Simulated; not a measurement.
Hf16CuO32 (charge +1): single-point calculation (part 1 of 3)

System: Hf16CuO32 (defect cell, 49 atoms in the cell, total charge +1).
Method: DFT PBE, scalar-relativistic, plane waves, PAW, spin-polarised.

The structure derives from a Materials Project entry.

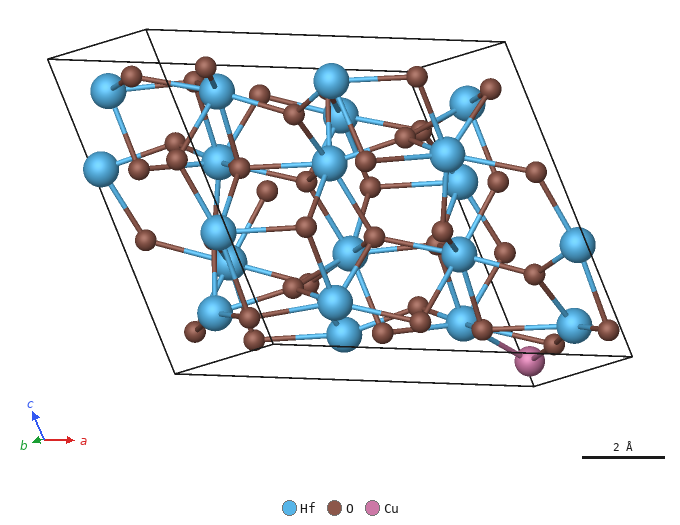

Fig. 1: The input geometry (ball-and-stick view of the cell of the calculation, seen at an oblique angle). An atom can appear more than once, as a periodic image.

**Summary**

- outcome: converged
- electrons treated: 626
- free energy: −276422.9801 eV
- Fermi energy: 17.143 eV
- gap on the k-point mesh: 2.32 eV
- net moment of the cell: 0.00 μB
- integrated absolute moment: 0.00 μB
- largest force (length of the vector): 2.176 eV/Å
- hardware: 4 threads of Intel Xeon (Sapphire Rapids), 32 GiB of memory available, shared host
- wall time: 4.1 min (CPU time 16 min)
- peak memory: 5.1 GiB

Warnings of the run: some starting moments were not kept. The cell is charged and computed with a neutralising background, so its energy and pressure depend on the cell and aren't those of a real crystal. Semilocal DFT without U tends to delocalise the d electrons of such compounds and to underestimate the gap. Spin–orbit coupling is left out, which matters for Hf.

**Input**
```yaml
crystal:
  lattice:
    - [-5.219463, 5.004764, 5.032685]
    - [5.219463, -5.004764, 5.032685]
    - [5.219463, 5.004764, -5.032685]
  atoms:
    - { symbol: Hf, position: [0.269966045, 0.1532922387, 0.1567595573] }
    - { symbol: Hf, position: [0.7595147318, 0.6358589646, 0.1559446639], spin: 0.07 }
    - { symbol: Hf, position: [0.7503907799, 0.1348151739, 0.6450277859] }
    - { symbol: Hf, position: [0.2536312093, 0.6337605483, 0.6484865868] }
    - { symbol: Hf, position: [0.0018172674, 0.0923158684, 0.3635805054] }
    - { symbol: Hf, position: [0.5116943792, 0.6100765756, 0.3656475207] }
    - { symbol: Hf, position: [0.4976918812, 0.1045017899, 0.8658089336] }
    - { symbol: Hf, position: [0.0063909962, 0.5868272927, 0.8597906904], spin: 0.2 }
    - { symbol: Hf, position: [0.9857839708, 0.3669106281, 0.1324702812] }
    - { symbol: Hf, position: [0.4881295017, 0.8875952018, 0.1338223629] }
    - { symbol: Hf, position: [0.4873100321, 0.3890729486, 0.6306353814] }
    - { symbol: Hf, position: [0.9907281343, 0.8890549962, 0.6392233964] }
    - { symbol: Hf, position: [0.7383635902, 0.3543447414, 0.3481255585] }
    - { symbol: Hf, position: [0.2329198806, 0.845781953, 0.3485627828] }
    - { symbol: Hf, position: [0.2398194107, 0.3528729504, 0.8454907281] }
    - { symbol: Hf, position: [0.7188355192, 0.8562736854, 0.8361006155] }
    - { symbol: O, position: [0.2412176971, 0.3879187425, 0.2246046453] }
    - { symbol: O, position: [0.7236238864, 0.869439826, 0.2290520147] }
    - { symbol: O, position: [0.7237287938, 0.3695139824, 0.7198007841] }
    - { symbol: O, position: [0.2234408538, 0.865863308, 0.7296170607] }
    - { symbol: O, position: [0.9826589282, 0.0638296913, 0.0892084899], spin: 0.07 }
    - { symbol: O, position: [0.4773374151, 0.499694886, 0.101397574] }
    - { symbol: O, position: [0.4678528994, -0.0067389614, 0.5990012278] }
    - { symbol: O, position: [0.9754568506, 0.4971107955, 0.6012732658] }
    - { symbol: O, position: [0.4769616536, 0.1161922631, 0.0999558583] }
    - { symbol: O, position: [0.9788846747, 0.5960988625, 0.0945371359], spin: 0.2 }
    - { symbol: O, position: [0.974245103, 0.1135004359, 0.595931528] }
    - { symbol: O, position: [0.4722378371, 0.617817131, 0.59346703] }
    - { symbol: O, position: [0.723850361, 0.3738344993, 0.1099022971] }
    - { symbol: O, position: [0.223456381, 0.8745574786, 0.1043688275] }
    - { symbol: O, position: [0.2230952909, 0.3731062996, 0.6035117166] }
    - { symbol: O, position: [0.7277907759, 0.8790660545, 0.6105491338] }
    - { symbol: O, position: [0.2652096868, 0.1239203994, 0.394284666] }
    - { symbol: O, position: [0.7714649387, 0.6270166847, 0.4068573608] }
    - { symbol: O, position: [0.7510512821, 0.1269514203, 0.8915404285] }
    - { symbol: O, position: [0.2706339671, 0.6215434723, 0.9034629052] }
    - { symbol: O, position: [0.5237970062, 0.3707964034, 0.3958141469] }
    - { symbol: O, position: [0.0283084896, 0.8649071266, 0.4128945664] }
    - { symbol: O, position: [0.0153341651, 0.3521101405, 0.8842283147] }
    - { symbol: O, position: [0.5157119782, 0.8647182149, 0.8930455929] }
    - { symbol: O, position: [0.644890128, 0.1221028382, 0.3957750955] }
    - { symbol: O, position: [0.142712449, 0.612070098, 0.3954700269] }
    - { symbol: O, position: [0.1650493204, 0.1260300786, 0.8981900309] }
    - { symbol: O, position: [0.6368736464, 0.6162761599, 0.8935239623], spin: 0.2 }
    - { symbol: O, position: [0.893628584, 0.2444665779, 0.2801416256] }
    - { symbol: O, position: [0.4040119924, 0.7561363194, 0.2788163148] }
    - { symbol: O, position: [0.3986238954, 0.2490647863, 0.7691462293] }
    - { symbol: O, position: [0.8949518005, 0.7474198753, 0.7843154367], spin: 0.2 }
    - { symbol: Cu, position: [0.9639647053, 0.8309878264, 0.062570383], spin: 0.09 }
magnetization:
  spin_polarized: true
total_charge: 1
basis:
  ecutwfc: 420
  fft_grid_basis: typed
kpoints:
  mp_grid: { grid: [2, 2, 2] }
hamiltonian:
  xc: pbe
  pseudopotentials: { kind: paw }
scf:
  occupations: { method: gaussian, width: 0.05 }
output:
  forces: true
  stress: false
  eigenvalues: true
  bader: true
  write_density: true
  volumetric_format: npy
  populations: true
```

Launched with:
```bash
dft run input.yaml --threads 4 --pin off --max-ram 10240MiB --backend cpu --events-out ev --progress --plain --runs-dir out
```

**The program's output**
```
Engine: dft, x86_64-unknown-linux-gnu
Pseudopotentials: kind: paw
Pseudopotential: Hf, paw, valence charge 26, recommended cutoff 420 eV (normal), Hf.paw
Pseudopotential: O, paw, valence charge 6, recommended cutoff 420 eV (normal), O.paw
Pseudopotential: Cu, paw, valence charge 19, recommended cutoff 420 eV (normal), Cu.paw
Functional definition: PBE
  parameter kappa = 0.804
  parameter beta = 0.06672455060314922
  exchange = pbe_x(kappa = kappa, mu = beta*pi^2/3)
  correlation = pbe_c(beta = beta)
Crystal: 49 atoms, lattice volume = 525.859 Å³
Basis set: ecut = 420 eV, 10293 PW (Γ), exchange–correlation on 120×120×120 points (8 copies of the dense FFT grid, shifted against one another)
Bands: 377, of which v1, the nominal top of the filled ones, is band 313 counted from 1 (312 counted from 0)
Symmetry: 1 space group operations
Space group: P1 (ITA 1), of the structure as read, at distance tolerance 8.1e-5 Å
Magnetic group: BNS 1.1 (UNI 1), of the structure as read, at distance tolerance 8.1e-5 Å
k-points: 8
Non-local potential: Hf, projectors of the file, l = 0: 3, l = 1: 2, l = 2: 2, l = 3: 3
Non-local potential: O, projectors of the file, l = 0: 2, l = 1: 2, l = 2: 1
Non-local potential: Cu, projectors of the file, l = 0: 3, l = 1: 2, l = 2: 3, l = 3: 1
PAW form: soft (Blöchl's): semilocal exchange-correlation on the pseudo side does not see the compensation charge
PAW one-centre angular grid: Hf, 590 points (default); XC on 64 Gauss nodes
PAW one-centre angular grid: O, 110 points (default); XC on 64 Gauss nodes
PAW one-centre angular grid: Cu, 590 points (default); XC on 64 Gauss nodes
Initial density: superposition of atomic densities (chi_scale 0.1, normalization cell, long waves kept (reshape's long-wave potential 0.12 eV rms))
Starting moments: Σ|m| = 1.03 μB on 7 of 49 sites
Initial wavefunctions: pseudopotential atomic-orbital guess
Functional: x = pbe(κ = 0.804, μ = 0.2195149727645171), c = pbe(β = 0.06672455060314922)
SCF iter   1: F=—  HF=-276432.280009 eV  |F-HF|=—  |Δ(HF+E_count)|=         —  Δρ=5.57e-2 (↑5.57e-2 ↓5.35e-2)  dr2=5.68e1  dr2_m=9.67e-2  M=0.000 μB ∫|m|=0.135 μB  β_m=0.30  ethr=3.10e-3  ⟨swp⟩=5.0  Hψ=17470  notcnv=0  defer=347
Mixer restart at iter 1: flushing history
preconditioner: auto → Resta (q_TF=auto, 2.809 Å⁻¹)  ε∞=5.3  [insulator: Δε(μ)=1.156 eV  Ē_g=18.902 eV  σ=0.050 eV  W_gap=1.00  n_scr=200 (ndim 8)  ℏωp=39.2 eV  f_vac=0.000  D(μ)=0.00/eV (n_scr^D=0)  ε∞_Penn≈5.3]
spin=Collinear: Resta preconditioning applied to the charge; magnetization (m = ρ↑ − ρ↓) channel mixes plain (no charge-response kernel on spin).
SCF iter   2: F=—  HF=-276422.678982 eV  |F-HF|=—  |Δ(HF+E_count)|=    9.60e0  Δρ=3.18e-2 (↑3.18e-2 ↓3.13e-2)  dr2=1.86e1  dr2_m=5.22e-2  M=0.000 μB ∫|m|=0.096 μB  β_m=0.38  ethr=3.10e-3  ⟨swp⟩=3.0  Hψ=12131  notcnv=0  defer=926
SCF iter   3: F=—  HF=-276421.013897 eV  |F-HF|=—  |Δ(HF+E_count)|=    1.67e0  Δρ=2.33e-2 (↑2.29e-2 ↓2.33e-2)  dr2=9.72e0  dr2_m=2.07e-2  M=0.000 μB ∫|m|=0.068 μB  β_m=0.44  ethr=2.98e-3  ⟨swp⟩=3.0  Hψ=12164  notcnv=0  defer=910
SCF iter   4: F=—  HF=-276422.240305 eV  |F-HF|=—  |Δ(HF+E_count)|=    1.23e0  Δρ=9.93e-3 (↑9.60e-3 ↓9.93e-3)  dr2=1.93e0  dr2_m=2.06e-3  M=0.000 μB ∫|m|=0.029 μB  β_m=0.50  ethr=1.55e-3  ⟨swp⟩=2.2  Hψ=12078  notcnv=0  defer=904
SCF iter   5: F=—  HF=-276422.906682 eV  |F-HF|=—  |Δ(HF+E_count)|=   6.66e-1  Δρ=4.48e-3 (↑4.48e-3 ↓4.40e-3)  dr2=3.72e-1  dr2_m=4.54e-5  M=0.000 μB ∫|m|=0.009 μB  β_m=0.62  ethr=3.09e-4  ⟨swp⟩=2.2  Hψ=12011  notcnv=0  defer=904
SCF iter   6: F=—  HF=-276422.965616 eV  |F-HF|=—  |Δ(HF+E_count)|=   5.89e-2  Δρ=1.81e-3 (↑1.81e-3 ↓1.79e-3)  dr2=6.76e-2  dr2_m=4.66e-6  M=0.000 μB ∫|m|=0.003 μB  β_m=0.72  ethr=5.95e-5  ⟨swp⟩=2.0  Hψ=9560  notcnv=0  defer=904
SCF iter   7: F=—  HF=-276422.975868 eV  |F-HF|=—  |Δ(HF+E_count)|=   1.03e-2  Δρ=6.09e-4 (↑6.07e-4 ↓6.09e-4)  dr2=5.50e-3  dr2_m=6.32e-8  M=0.000 μB ∫|m|=0.000 μB  β_m=0.85  ethr=1.08e-5  ⟨swp⟩=2.0  Hψ=9488  notcnv=0  defer=904
SCF iter   8: F=—  HF=-276422.979676 eV  |F-HF|=—  |Δ(HF+E_count)|=   3.81e-3  Δρ=4.24e-4 (↑4.21e-4 ↓4.24e-4)  dr2=2.84e-3  dr2_m=4.33e-8  M=0.000 μB ∫|m|=0.000 μB  β_m=0.78  ethr=8.79e-7  ⟨swp⟩=2.0  Hψ=11774  notcnv=0  defer=904
SCF iter   9: F=—  HF=-276422.980031 eV  |F-HF|=—  |Δ(HF+E_count)|=   3.54e-4  Δρ=1.05e-4 (↑1.03e-4 ↓1.05e-4)  dr2=1.97e-4  dr2_m=1.16e-7  M=0.000 μB ∫|m|=0.000 μB  β_m=0.74  ethr=4.53e-7  ⟨swp⟩=2.0  Hψ=10976  notcnv=0  defer=904
SCF iter  10: F=—  HF=-276422.980093 eV  |F-HF|=—  |Δ(HF+E_count)|=   6.21e-5  Δρ=5.15e-5 (↑5.09e-5 ↓5.15e-5)  dr2=3.99e-5  dr2_m=3.26e-8  M=0.000 μB ∫|m|=0.000 μB  β_m=0.77  ethr=3.15e-8  ⟨swp⟩=2.0  Hψ=11040  notcnv=0  defer=904
SCF iter  11: F=—  HF=-276422.980110 eV  |F-HF|=—  |Δ(HF+E_count)|=   1.69e-5  Δρ=4.73e-5 (↑4.72e-5 ↓4.73e-5)  dr2=3.14e-5  dr2_m=2.70e-9  M=0.000 μB ∫|m|=0.000 μB  β_m=0.76  ethr=6.37e-9  ⟨swp⟩=2.0  Hψ=10976  notcnv=0  defer=904
SCF iter  12: F=—  HF=-276422.980116 eV  |F-HF|=—  |Δ(HF+E_count)|=   5.96e-6  Δρ=4.95e-5 (↑4.95e-5 ↓4.92e-5)  dr2=3.30e-5  dr2_m=8.83e-10  M=0.000 μB ∫|m|=0.000 μB  β_m=0.58  ethr=5.01e-9  ⟨swp⟩=2.0  Hψ=11040  notcnv=0  defer=904
SCF iter  13: F=—  HF=-276422.980111 eV  |F-HF|=—  |Δ(HF+E_count)|=   4.96e-6  Δρ=1.80e-5 (↑1.80e-5 ↓1.79e-5)  dr2=4.85e-6  dr2_m=2.60e-10  M=0.000 μB ∫|m|=0.000 μB  β_m=0.67  ethr=5.01e-9  ⟨swp⟩=2.0  Hψ=11040  notcnv=0  defer=904
SCF iter  14: F=—  HF=-276422.980111 eV  |F-HF|=—  |Δ(HF+E_count)|=   1.02e-7  Δρ=9.11e-6 (↑9.11e-6 ↓9.05e-6)  dr2=1.15e-6  dr2_m=2.56e-11  M=0.000 μB ∫|m|=0.000 μB  β_m=0.66  ethr=7.75e-10  ⟨swp⟩=2.0  Hψ=11024  notcnv=0  defer=904
SCF iter  15: F=—  HF=-276422.980111 eV  |F-HF|=—  |Δ(HF+E_count)|=   6.88e-8  Δρ=2.14e-6 (↑2.14e-6 ↓2.11e-6)  dr2=7.48e-8  dr2_m=3.95e-12  M=0.000 μB ∫|m|=0.000 μB  β_m=0.70  ethr=1.84e-10  ⟨swp⟩=2.0  Hψ=11040  notcnv=0  defer=904
SCF iter  16: F=-276422.980111 eV  HF=-276422.980111 eV  |F-HF|=2.10e-9  |Δ(HF+E_count)|=   1.75e-8  Δρ=4.77e-7 (↑4.72e-7 ↓4.77e-7)  dr2=3.98e-9  dr2_m=8.44e-13  M=0.000 μB ∫|m|=0.000 μB  ethr=1.19e-11  ⟨swp⟩=9.1  Hψ=27753  notcnv=0
SCF 1 converged in 16 iterations: F = -276422.980111 eV  dr2 = 3.98e-9
  greatest PAW one-centre occupation: 1.000 electrons in one spin orbital (limit 2), on the Cu atom at site 48 (counted from 0), in its partial waves of l = 0
```

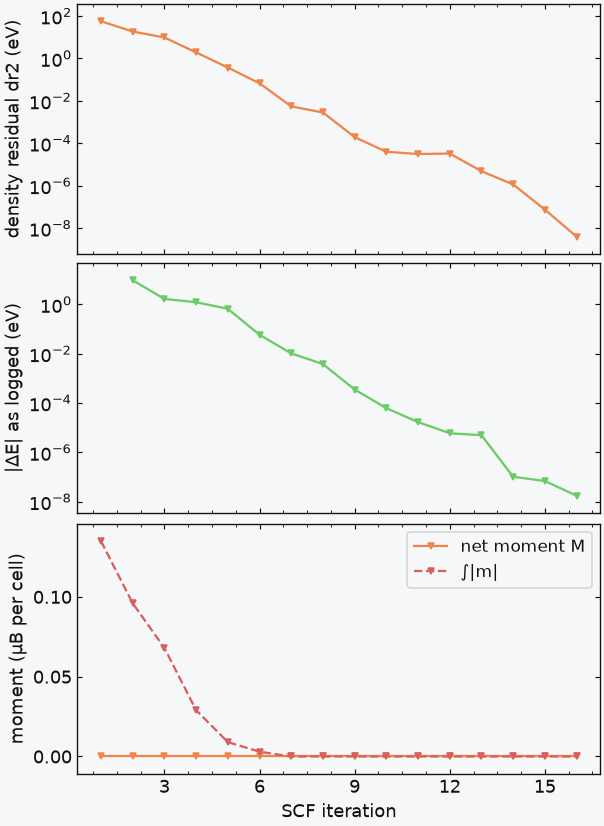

Fig. 2: Convergence of the self-consistent field: density residual dr2, size of the energy change and magnetic moment against the SCF iteration. The residual falls almost steadily, with no more than small rises. The net moment stays at 0.0 μB per cell, and ∫|m| falls to zero.

```
WARN: the starting moments were not kept: the SCF closed with an absolute magnetisation of 7.7e-7 μB, where they sum to 1.03 μB in size (7 sites). That is at most 0.1 of that sum. Measured as dr2_m measures the in/out step, that magnetisation stands 6.9e-14 eV from none, at or under the dr2_threshold of 1.0e-7 eV: it is no larger than a step whose dr2_m would equal this threshold. The system may hold no moment; this SCF shows only that its start led to no more than that. To try another start: raise the starting moments (crystal.atoms[].spin, magnetization.per_species, magnetization.initial_magnetization, or on a non-collinear deck that types none of these the spinor_matrix: blocks that start its atoms; where the total moment is fixed, keep their sum and leave initial_magnetization as it is; typed ones take the place of any that the run laid by itself, positive ones on a crystal's lanthanoids without a Hubbard term where scf.initial_density.shell_occupations: [] is typed) or, if the notice of its spin-set hold's release reads "site moments contracting" or "site moments show no strong build", lengthen the hold (scf.mixing.spin_hold: { on: { confirm: 4 } }). Each may lead to a state that holds a moment. A second SCF, from the converged charge density, with the starting moments and any scf.initial_density.shell_occupations laid on it anew, would have followed, and was not run: the deck does not ask for one (magnetization.retry_lost_moments is false, the default). To let it run, set magnetization.retry_lost_moments: true and run the deck again, where that key's refused combinations let it; where memory then withholds it, that run's warning says so.
SCF converged after 16 iterations
Magnetization: 0.0000 μB (313.0000 up, 313.0000 down)
Absolute magnetization: 0.0000 μB (∫|ρ↑−ρ↓|, with the PAW one-centre terms)
Spin contamination: 0.0000 ħ² per cell (⟨S²⟩ above its minimum at these occupations)
Per-site moments (μB) at R_I (Å): [(-3.7870903897057495e-11, 0.8380777884529232), (1.0804818826865526e-9, 0.8656139710278368), (-4.1531677116994126e-10, 0.8283167316498151), (-4.155299005465702e-10, 0.8282836937432647), (-1.8778114398295234e-9, 0.847770095332466), (-2.494308601368393e-10, 0.8312993464034114), (9.05224490387639e-12, 0.8250821745924476), (-2.9561233642839055e-9, 0.84773008352999), (3.7438586670027e-9, 0.8335223618575825), (-6.030550192813695e-10, 0.8362759564042679), (4.110120494712137e-9, 0.8408155868702738), (3.644408349711405e-9, 0.8362154729433517), (-1.647104034242978e-10, 0.8370860811671448), (1.4979086613410356e-9, 0.8275265070772961), (-2.1561221065372618e-10, 0.8423924795165443), (7.790225003623788e-9, 0.8420114338078191), (2.8472440083138714e-9, 0.8335223618575825), (9.879532776886347e-9, 0.8362759564042679), (1.0937062111728422e-8, 0.8408155868702738), (1.4785158006121549e-9, 0.8362154729433517), (6.705252914046228e-9, 0.7978662233191485), (5.7849558554622915e-9, 0.8423924795165443), (3.790303803115058e-9, 0.8275265070772961), (1.3771373438273082e-8, 0.8370860811671448), (2.1180001608953124e-9, 0.870461985221776), (-4.8120140288018157e-8, 0.8857824598830993), (7.320341280964424e-10, 0.8692540550950016), (2.2835294329715285e-9, 0.8810186305540526), (4.732992822955907e-9, 0.8691743999501049), (2.0526577070452028e-8, 0.8472309249116687), (2.6624165611679405e-9, 0.8707217123781504), (3.352534813361004e-9, 0.8586826158968951), (2.146509376940005e-9, 0.8843832135253982), (4.520313358993843e-9, 0.8781722354994064), (1.8245955515526169e-9, 0.8633581911615378), (1.0712823198933132e-8, 0.8712615951683147), (2.5918871119955194e-9, 0.863857684942167), (5.967232255927103e-9, 0.8647887897677036), (1.0438689840310282e-8, 0.8749284938487053), (3.465112819194397e-9, 0.8420114338078191), (2.7116654844426648e-9, 0.8283167316498151), (2.302155208895514e-9, 0.8282836937432647), (9.218515973219904e-10, 0.8380777884529232), (-7.107672655866576e-8, 0.8600484857412168), (3.774154158401063e-10, 0.847770095332466), (2.7879936822360812e-9, 0.8312993464034114), (1.3701245762909444e-9, 0.8250821745924476), (-6.603522741857315e-8, 0.8721908277626778), (9.044015997252459e-8, 0.7978662233191485)]
Free energy (F): -276422.980111 eV
Harris-Foulkes:  -276422.980111 eV  (|F-HF|=2.10e-9)
Internal energy: -276422.980111 eV  (E = F + TS)
E sigma→0 (E₀):  -276422.980111 eV
Fermi energy:    17.142519 eV
--- Per-component energies (eV) ---
  E_band       = 616.656761
  E_kinetic    = 12682.388386
  E_local      = -97137.406055  (includes V_loc(G=0)·N_el)
  E_nonlocal   = -17946.986709
  E_hartree    = 44618.186433
  E_xc         = -7257.320525
  E_vxc        = -7397.532818  (∫ρ·V_xc dr)
  E_paw        = -117571.250462  (= ΣΔE_a)
  E_vpaw       = 21179.734570  (= ΣTr[D̂ρ^β])
  E_aug_tail   = 0.079414  (compensation charges beyond the density's cutoff)
  E_ewald      = -93810.670592
  E_smearing   = -0.000000  (= −TS)
  E_closure    = 0.000000  (closes the sum)
  E_deformation_potential = 25.086813  (in the stress; not in F)
  Σ components = -276422.980111   (vs F -276422.980111, Δ=0.00e0)
```
